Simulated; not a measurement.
# Zone-centre vibrations of AlN

AlN (space group Fm3̄m, No. 225); a = 4.008 Å. The modes were computed with LDA by linear response on a 4 × 4 × 4 mesh of wavevectors (a plane-wave cutoff of 420 eV and 8 × 8 × 8 k-points), at the computed lattice constants. Each line is drawn with a width of 10 cm⁻¹, chosen for the plot; the lines are those of transverse modes, and the longitudinal ones of polar modes lie higher.

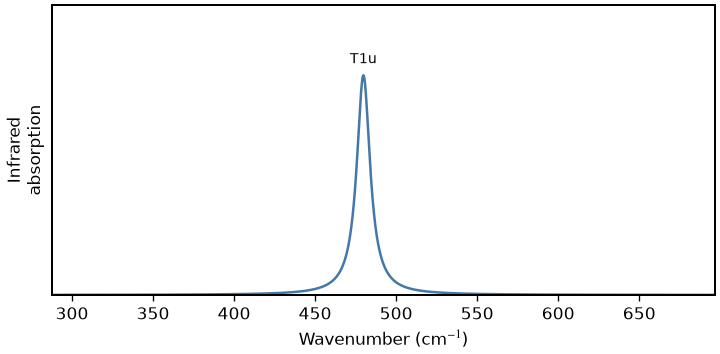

With two atoms in the primitive cell there are 3 optical modes. The two transverse ones lie at 479.8 cm⁻¹; the longitudinal one is lifted by its electric field. The vibrations raise the dielectric constant from 5.03 (electrons alone) to 17.59. By the Lyddane–Sachs–Teller relation the longitudinal partner of the single infrared mode then lies at 897 cm⁻¹.

This is not the usual form of AlN, which has the space group P6₃mc.

The run (DFPT phonons, LDA, AlN, 2 atoms, k-mesh 8×8×8, cutoff 420 eV, q-mesh 4×4×4) took 46 s on 2 threads of Arm Neoverse N1, shared host.
